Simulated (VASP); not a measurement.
## MgO: what each functional gives, and what it costs

Aim: compute the gap of MgO from the cheapest level upwards and hold each value against experiment. The levels: LDA, PBEsol, PBE, r2SCAN, TB-mBJ, LAK, HSE06, PBE0, B3LYP, r2SCANh and PBE-EpsX. LASPH is on for some levels and off for others; the table marks which. The start is a cell from a database of measured crystal structures.

Main program and level: VASP 6.6.1; LDA; plane waves and PAW (Mg, O), in the first sound run; inputs show where later runs differ.

**Measured values to reproduce.**

For MgO, rocksalt (bulk crystal), “Electronic structure of alkaline earth and post-transition metal oxides” (2009, arxiv:0908.1581) quotes earlier work: band gap (literature experimental gap) 7.83 eV [Literature value based on experiment; other listed experimental values range from 7.7 to …].

**1. Starting point**

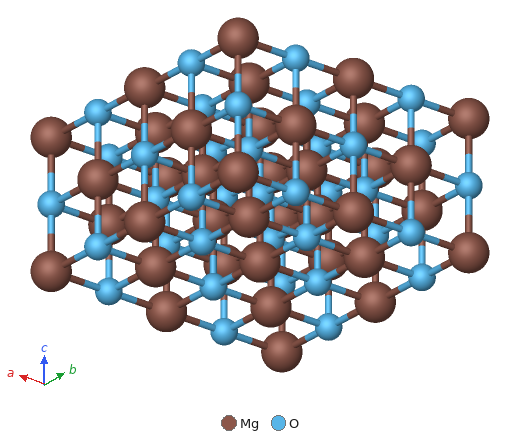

The cell as given, from a free direction (magnesium brown, oxygen blue). 2×2×1 cells are drawn. This picture shows the conventional cell, with its axes. Some periodic images of atoms are drawn too.

**2. Bands with LDA**

The mesh alone shows little of the dispersion and can miss band extrema, so KPOINTS_OPT adds a path through the symmetry points after the self-consistent cycle. LDA, the lowest rung, knows the local density alone.

INCAR reads:

```
SYSTEM = MgO
PREC = Accurate
ENCUT = 520
EDIFF = 1E-06
NELM = 100
ISMEAR = 0
SIGMA = 0.02
LREAL = .FALSE.
ALGO = Normal
GGA = CA
NBANDS = 16
LORBIT = 11
LWAVE = .FALSE.
LCHARG = .FALSE.
KPAR = 4
```

POSCAR reads:

```
MgO
1.0
    0.0000000000      2.1060700000      2.1060700000
    2.1060700000      0.0000000000      2.1060700000
    2.1060700000      2.1060700000      0.0000000000
Mg O
1 1
Direct
    0.0000000000      0.0000000000      0.0000000000
    0.5000000000      0.5000000000      0.5000000000
```

KPOINTS reads:

```
Automatic mesh
0
Gamma
6 6 6
0 0 0
```

KPOINTS_OPT reads:

```
Line mode
16
Line-mode
Reciprocal
  0.00000000   0.00000000   0.00000000 GAMMA
  0.50000000   0.00000000   0.50000000 X

  0.50000000   0.00000000   0.50000000 X
  0.50000000   0.25000000   0.75000000 W

  0.50000000   0.25000000   0.75000000 W
  0.37500000   0.37500000   0.75000000 K

  0.37500000   0.37500000   0.75000000 K
  0.00000000   0.00000000   0.00000000 GAMMA

  0.00000000   0.00000000   0.00000000 GAMMA
  0.50000000   0.50000000   0.50000000 L

  0.50000000   0.50000000   0.50000000 L
  0.62500000   0.25000000   0.62500000 U

  0.62500000   0.25000000   0.62500000 U
  0.50000000   0.25000000   0.75000000 W

  0.50000000   0.25000000   0.75000000 W
  0.50000000   0.50000000   0.50000000 L

  0.50000000   0.50000000   0.50000000 L
  0.37500000   0.37500000   0.75000000 K

  0.62500000   0.25000000   0.62500000 U
  0.50000000   0.00000000   0.50000000 X
```

The projector-augmented-wave data sets are Mg and O (PBE family, release 64).

Run with:

```sh
mpirun -np 4 vasp_std
```

Numbers of over 12 decimals in the logs are rounded to 6 here.

The log of the run:

```text
[banner, memory and clock lines left out]
running    4 mpi-ranks, on    1 nodes
 distrk:  each k-point on    1 cores,    4 groups
 distr:  one band on    1 cores,    1 groups

 POSCAR found type information on POSCAR MgO
 POSCAR found :  2 types and       2 ions
|                                                                             |
|               ----> ADVICE to this user running VASP <----                  |
|                                                                             |
|     You enforced a specific xc type in the INCAR file but a different       |
|     [... a line on the potential file left out ...]
|     I HOPE YOU KNOW WHAT YOU ARE DOING!                                     |
|                                                                             |

 LDA part: xc-table for (Slater(with rela. corr.)+CA(PZ))
 , standard interpolation
 POSCAR, INCAR and KPOINTS ok, starting setup
 FFT: planning ... GRIDC
 FFT: planning ... GRID_SOFT
 FFT: planning ... GRID
 WAVECAR not read
 entering main loop
       N       E                     dE             d eps       ncg     rms          rms(c)
DAV:   1     0.139148653112E+02    0.13915E+02   -0.45122E+03   584   0.459E+02
DAV:   2    -0.142524077229E+02   -0.28167E+02   -0.27654E+02   696   0.118E+02
DAV:   3    -0.147286675299E+02   -0.47626E+00   -0.47614E+00   608   0.117E+01
DAV:   4    -0.147295612492E+02   -0.89372E-03   -0.89372E-03   696   0.566E-01
DAV:   5    -0.147295635076E+02   -0.22584E-05   -0.22584E-05   576   0.263E-02    0.664E+00
DAV:   6    -0.133654385270E+02    0.13641E+01   -0.67205E+00   552   0.104E+01    0.216E+00
DAV:   7    -0.133322006558E+02    0.33238E-01   -0.65687E-02   600   0.155E+00    0.130E+00
DAV:   8    -0.133097685475E+02    0.22432E-01   -0.36237E-02   576   0.135E+00    0.326E-01
DAV:   9    -0.133088660509E+02    0.90250E-03   -0.11236E-03   632   0.188E-01    0.145E-01
DAV:  10    -0.133086948879E+02    0.17116E-03   -0.32049E-04   576   0.117E-01    0.919E-03
DAV:  11    -0.133086937937E+02    0.10942E-05   -0.10353E-05   664   0.150E-02    0.376E-03
DAV:  12    -0.133086937186E+02    0.75036E-07   -0.27014E-07   336   0.323E-03
   1 F= -.13308694E+02 E0= -.13308694E+02  d E =-.393805E-43
 Start KPOINTS_OPT (optional k-point list driver)
k-point batch [1-16\160]
       N       E                     dE             ncg
DAV:   1     0.218718141514E+03   -0.31137E+04      544
DAV:   2    -0.266711393269E+03   -0.48543E+03      680
DAV:   3    -0.278624136199E+03   -0.11913E+02      616
DAV:   4    -0.278649096492E+03   -0.24960E-01      704
DAV:   5    -0.278649167007E+03   -0.70515E-04      592
DAV:   6    -0.278649167277E+03   -0.26980E-06      664
[...]
k-point batch [145-160\160]
       N       E                     dE             ncg
DAV:   1     0.623958941444E+02   -0.66673E+04      568
DAV:   2    -0.352064504385E+03   -0.41446E+03      720
DAV:   3    -0.359384951251E+03   -0.73204E+01      704
DAV:   4    -0.359400431033E+03   -0.15480E-01      664
DAV:   5    -0.359400478497E+03   -0.47464E-04      696
DAV:   6    -0.359400478660E+03   -0.16230E-06      568
```

It took 10 s on 4 MPI ranks of AMD EPYC 7R43, shared host; peak memory 0.39 GiB.

The logs omit lines about the potential files and the build; timing stands in the text.

Parts of OUTCAR (step 2):

```text
ion  position               nearest neighbor table
   1  0.000  0.000  0.000-   2 2.11   2 2.11   2 2.11   2 2.11   2 2.11   2 2.11
   2  0.500  0.500  0.500-   1 2.11   1 2.11   1 2.11   1 2.11   1 2.11   1 2.11

  LATTYP: Found a face centered cubic cell.
 ALAT       =     4.2121400000

 Subroutine GETGRP returns: Found 48 space group operations
 (whereof 48 operations were pure point group operations)

The static configuration has the point symmetry O_h .

 Found     16 irreducible k-points:

   k-points           NKPTS =     16   k-points in BZ     NKDIM =     16   number of bands    NBANDS=     16

   dimension x,y,z NGX =    24 NGY =   24 NGZ =   24
   dimension x,y,z NGXF=    48 NGYF=   48 NGZF=   48

   ENCUT  =  520.0 eV  38.22 Ry    6.18 a.u.   5.54  5.54  5.54*2*pi/ulx,y,z

   NELECT =       8.0000    total number of electrons

 k-points in reciprocal lattice and weights: Automatic mesh
   0.00000000  0.00000000  0.00000000       0.005
   0.16666667  0.00000000  0.00000000       0.037
   0.33333333  0.00000000  0.00000000       0.037
   0.50000000  0.00000000  0.00000000       0.019
   0.16666667  0.16666667  0.00000000       0.028
   0.33333333  0.16666667  0.00000000       0.111
   0.50000000  0.16666667  0.00000000       0.111
  -0.33333333  0.16666667  0.00000000       0.111
  -0.16666667  0.16666667  0.00000000       0.056
[...]
-0.33333333  0.33333333  0.16666667       0.111
  -0.33333333  0.50000000  0.16666667       0.056

 average (electrostatic) potential at core
       1 -34.4449       2 -69.5023

 E-fermi :   3.0137

 k-point     1 :       0.0000    0.0000    0.0000
  band No.  band energies     occupation
      1     -14.1744      2.00000
      2       2.8227      2.00000
      3       2.8227      2.00000
      4       2.8227      2.00000
      5       7.4992      0.00000
      6      18.3528      0.00000
      7      18.3528      0.00000
      8      18.3528      0.00000
      9      22.3647      0.00000
    ...

 k-point     2 :       0.1667    0.0000    0.0000
  band No.  band energies     occupation
      1     -13.8788      2.00000
      2       1.2972      2.00000
      3       2.6446      2.00000
      4       2.6446      2.00000
      5       8.9045      0.00000
      6      16.0591      0.00000
      7      18.9250      0.00000
      8      18.9250      0.00000
      9      22.7281      0.00000
    ...

 k-point     3 :       0.3333    0.0000    0.0000
  band No.  band energies     occupation
      1     -13.2096      2.00000
      2      -0.9007      2.00000
      3       2.3121      2.00000
      4       2.3121      2.00000
      5      10.3685      0.00000
      6      14.9437      0.00000
      7      19.1256      0.00000
      8      19.1256      0.00000
      9      23.4161      0.00000
    ...

  Total       -0.6879012     -0.6879012     -0.6879012      0.0000000     -0.0000000      0.0000000
  in kB      -58.9913393    -58.9913393    -58.9913393      0.0000000     -0.0000000      0.0000000
  external PRESSURE =     -58.9913393 kB  Pullay stress =       0.0000000 kB

  energy-cutoff  :      520.00
  volume of cell :       18.68
      direct lattice vectors                 reciprocal lattice vectors
     0.000000000  2.106070000  2.106070000    -0.237409013  0.237409013  0.237409013
     2.106070000  0.000000000  2.106070000     0.237409013 -0.237409013  0.237409013
     2.106070000  2.106070000  0.000000000     0.237409013  0.237409013 -0.237409013

 POSITION                                       TOTAL-FORCE (eV/Angst)
 -----------------------------------------------------------------------------------
      0.00000      0.00000      0.00000        -0.000000     -0.000000     -0.000000
      2.10607      2.10607      2.10607         0.000000      0.000000      0.000000
 -----------------------------------------------------------------------------------
    total drift:                               -0.000000     -0.000000      0.000000

  FREE ENERGIE OF THE ION-ELECTRON SYSTEM (eV)
  ---------------------------------------------------
  free  energy   TOTEN  =       -13.3086937186 eV

  energy  without entropy=      -13.3086937186  energy(sigma->0) =      -13.30869372

 total charge
# of ion       s       p       d       tot
------------------------------------------
    1        0.152   0.184   0.082   0.419
    2        1.528   3.534   0.000   5.063
--------------------------------------------------
tot          1.680   3.718   0.082   5.481

[... 3 further parts left out ...]
```

The PAW data sets were made with PBE, though LDA sets exist; this is a small mismatch. At this level the cell is under a tension of 5.9 GPa, so at these settings it is away from equilibrium.

This step gave:

- SCF cycles: 12
- electrons: 8
- bands: 16
- irreducible k-points: 16
- symmetry operations: 48
- free energy (TOTEN): -13.31 eV
- Fermi energy: 3.014 eV
- pressure: -5.899 GPa
- metallic: no
- least gap on mesh and path: 4.676 eV
- least direct gap on mesh and path: 4.676 eV
- valence top at k: 0, 0, 0
- conduction bottom at k: 0, 0, 0
- least direct gap at k: 0, 0, 0

The electronic bands at the labelled points (eV, zero at the valence-band top; v1 is the highest filled band, c1 the lowest empty one):

| point | v3 | v2 | v1 | c1 | c2 |
| --- | --- | --- | --- | --- | --- |
| Γ | 0.00 | 0.00 | 0.00 | 4.68 | 15.53 |
| X | -4.15 | -1.37 | -1.37 | 8.89 | 9.74 |
| W | -3.01 | -3.01 | -1.81 | 11.45 | 11.45 |
| K | -3.55 | -2.76 | -1.16 | 9.89 | 11.54 |
| Γ | 0.00 | 0.00 | 0.00 | 4.68 | 15.53 |
| L | -4.70 | -0.67 | -0.67 | 7.75 | 12.41 |
| U | -3.55 | -2.76 | -1.16 | 9.89 | 11.54 |
| W | -3.01 | -3.01 | -1.81 | 11.45 | 11.45 |
| L | -4.70 | -0.67 | -0.67 | 7.75 | 12.41 |
| K | -3.55 | -2.76 | -1.16 | 9.89 | 11.54 |
| jump to U | -3.55 | -2.76 | -1.16 | 9.89 | 11.54 |
| X | -4.15 | -1.37 | -1.37 | 8.89 | 9.74 |

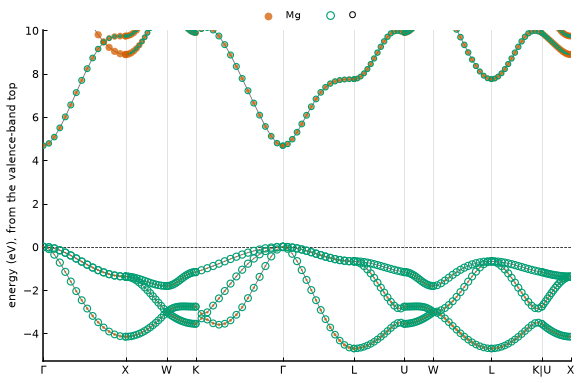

Electronic bands along the path; dots are coloured as in the legend, and their area grows with the weight.

The gap is 4.68 eV, direct at Γ. The gap lies -3.15 eV from the measured 7.83 eV.

**3. Bands with PBEsol**

This step: PBEsol; plane waves and PAW (Mg, O) (VASP 6.6.1).

PBEsol restores the gradient expansion of exchange and is tuned for the cells of solids.

Changes to INCAR since step 2:

```diff
@@ -9,3 +9,3 @@
 ALGO = Normal
-GGA = CA
+GGA = PS
 NBANDS = 16
```

POSCAR is that of step 2.

KPOINTS is that of step 2.

KPOINTS_OPT is that of step 2.

Run with:

```sh
mpirun -np 4 vasp_std
```

The log of the run:

```text
[banner, memory and clock lines left out]
running    4 mpi-ranks, on    1 nodes
 distrk:  each k-point on    1 cores,    4 groups
 distr:  one band on    1 cores,    1 groups

 POSCAR found type information on POSCAR MgO
 POSCAR found :  2 types and       2 ions
 [... a notice as in an earlier step ...]

 LDA part: xc-table for (Slater+PW92), standard interpolation
 POSCAR, INCAR and KPOINTS ok, starting setup
 FFT: planning ... GRIDC
 FFT: planning ... GRID_SOFT
 FFT: planning ... GRID
 WAVECAR not read
 entering main loop
       N       E                     dE             d eps       ncg     rms          rms(c)
DAV:   1     0.149112484393E+02    0.14911E+02   -0.45236E+03   584   0.459E+02
DAV:   2    -0.134179448331E+02   -0.28329E+02   -0.27813E+02   696   0.118E+02
DAV:   3    -0.138971456143E+02   -0.47920E+00   -0.47908E+00   608   0.118E+01
DAV:   4    -0.138980564871E+02   -0.91087E-03   -0.91087E-03   688   0.572E-01
DAV:   5    -0.138980588191E+02   -0.23320E-05   -0.23319E-05   592   0.268E-02    0.667E+00
DAV:   6    -0.125461245776E+02    0.13519E+01   -0.64956E+00   552   0.103E+01    0.214E+00
DAV:   7    -0.125263014600E+02    0.19823E-01   -0.57843E-02   608   0.152E+00    0.133E+00
DAV:   8    -0.125128795485E+02    0.13422E-01   -0.28185E-02   552   0.131E+00    0.310E-01
DAV:   9    -0.125121607313E+02    0.71882E-03   -0.10168E-03   632   0.170E-01    0.146E-01
DAV:  10    -0.125120505381E+02    0.11019E-03   -0.33763E-04   592   0.111E-01    0.718E-03
DAV:  11    -0.125120526063E+02   -0.20682E-05   -0.83930E-06   624   0.142E-02    0.390E-03
DAV:  12    -0.125120528232E+02   -0.21686E-06   -0.20718E-07   336   0.276E-03
   1 F= -.12512053E+02 E0= -.12512053E+02  d E =-.132635E-66
 Start KPOINTS_OPT (optional k-point list driver)
k-point batch [1-16\160]
       N       E                     dE             ncg
DAV:   1     0.236907214707E+03   -0.30955E+04      552
DAV:   2    -0.242878989069E+03   -0.47979E+03      672
DAV:   3    -0.254610273757E+03   -0.11731E+02      624
DAV:   4    -0.254635095306E+03   -0.24822E-01      696
DAV:   5    -0.254635167236E+03   -0.71930E-04      600
DAV:   6    -0.254635167517E+03   -0.28044E-06      632
[...]
k-point batch [145-160\160]
       N       E                     dE             ncg
DAV:   1     0.881865705838E+02   -0.66415E+04      568
DAV:   2    -0.328385243859E+03   -0.41657E+03      712
DAV:   3    -0.335720089797E+03   -0.73348E+01      704
DAV:   4    -0.335735913937E+03   -0.15824E-01      664
DAV:   5    -0.335735963419E+03   -0.49482E-04      688
DAV:   6    -0.335735963590E+03   -0.17070E-06      576
```

Wall time 10 s (4 MPI ranks); peak memory 0.42 GiB; 38 s of CPU time.

From OUTCAR (step 3):

```text
The static configuration has the point symmetry O_h .

 Found     16 irreducible k-points:

   NELECT =       8.0000    total number of electrons

 E-fermi :   3.3086

 k-point     1 :       0.0000    0.0000    0.0000
  band No.  band energies     occupation
      1     -14.1381      2.00000
      2       3.0676      2.00000
      3       3.0676      2.00000
      4       3.0676      2.00000
      5       7.7009      0.00000
      6      18.6988      0.00000
      7      18.6988      0.00000
      8      18.6988      0.00000
      9      22.5410      0.00000
    ...

 k-point     2 :       0.1667    0.0000    0.0000
  band No.  band energies     occupation
      1     -13.8494      2.00000
      2       1.5348      2.00000
      3       2.8905      2.00000
      4       2.8905      2.00000
      5       9.1296      0.00000
      6      16.3582      0.00000
      7      19.2762      0.00000
      8      19.2762      0.00000
      9      23.1423      0.00000
    ...

  Total       -0.0333919     -0.0333919     -0.0333919      0.0000000      0.0000000      0.0000000
  in kB       -2.8635364     -2.8635364     -2.8635364      0.0000000      0.0000000      0.0000000
  external PRESSURE =      -2.8635364 kB  Pullay stress =       0.0000000 kB

  FREE ENERGIE OF THE ION-ELECTRON SYSTEM (eV)
  ---------------------------------------------------
  free  energy   TOTEN  =       -12.5120528232 eV

  energy  without entropy=      -12.5120528232  energy(sigma->0) =      -12.51205282

 total charge
# of ion       s       p       d       tot
------------------------------------------
    1        0.150   0.181   0.080   0.411
    2        1.537   3.541   0.000   5.078
--------------------------------------------------
tot          1.687   3.722   0.080   5.489

[... 9 parts as in an earlier step ...]

[... 5 further parts left out ...]
```

The PAW data sets were made with PBE, which is usual practice but a small mismatch for other functionals.

Numbers from this step:

| Property | Result |
| --- | --- |
| free energy (TOTEN) | -12.51 eV |
| Fermi energy | 3.309 eV |
| pressure | -0.2864 GPa |
| least gap on mesh and path | 4.633 eV |
| least direct gap on mesh and path | 4.633 eV |

Electronic bands along the path, in eV, zero at the valence-band top; v1 is the highest filled band, c1 the lowest empty one:

| point | v3 | v2 | v1 | c1 | c2 |
| --- | --- | --- | --- | --- | --- |
| Γ | 0.00 | 0.00 | 0.00 | 4.63 | 15.63 |
| X | -4.15 | -1.37 | -1.37 | 8.92 | 9.88 |
| W | -3.00 | -3.00 | -1.79 | 11.50 | 11.50 |
| K | -3.55 | -2.75 | -1.16 | 9.93 | 11.68 |
| Γ | 0.00 | 0.00 | 0.00 | 4.63 | 15.63 |
| L | -4.68 | -0.66 | -0.66 | 7.74 | 12.50 |
| U | -3.55 | -2.75 | -1.16 | 9.93 | 11.68 |
| W | -3.00 | -3.00 | -1.79 | 11.50 | 11.50 |
| L | -4.68 | -0.66 | -0.66 | 7.74 | 12.50 |
| K | -3.55 | -2.75 | -1.16 | 9.93 | 11.68 |
| jump to U | -3.55 | -2.75 | -1.16 | 9.93 | 11.68 |
| X | -4.15 | -1.37 | -1.37 | 8.92 | 9.88 |

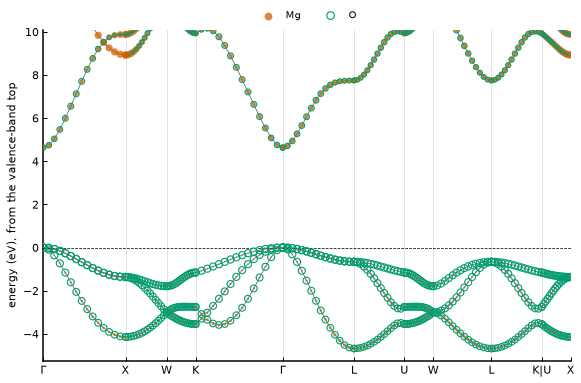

Electronic bands along the path; dots are coloured as in the legend, and their area grows with the weight.

The gap is 4.63 eV, direct at Γ. Against LDA that is -0.04 eV; the cost is about the same. The gap lies -3.20 eV from the measured 7.83 eV.

(Part 1 of 5 ends here.)

[Lines on the potential files, build, host, timing and source positions are cut from VASP's logs without a mark.]

[Logs are printed without paths, hosts, clocks, repeated set-up lines and the standing remarks that a program may print on its own settings, such as how far it seeks lower states.]

[Hosts, paths, dates, database ids (printed as entryN), source tags and the programs' standing remarks are cut or masked in the printed files.]

[A measured line is paired with the nearest computed mode of its activity, which favours agreement.]

[In band tables of VASP the shares of atoms and orbitals are scaled to a sum of 1 inside the atoms' spheres.]
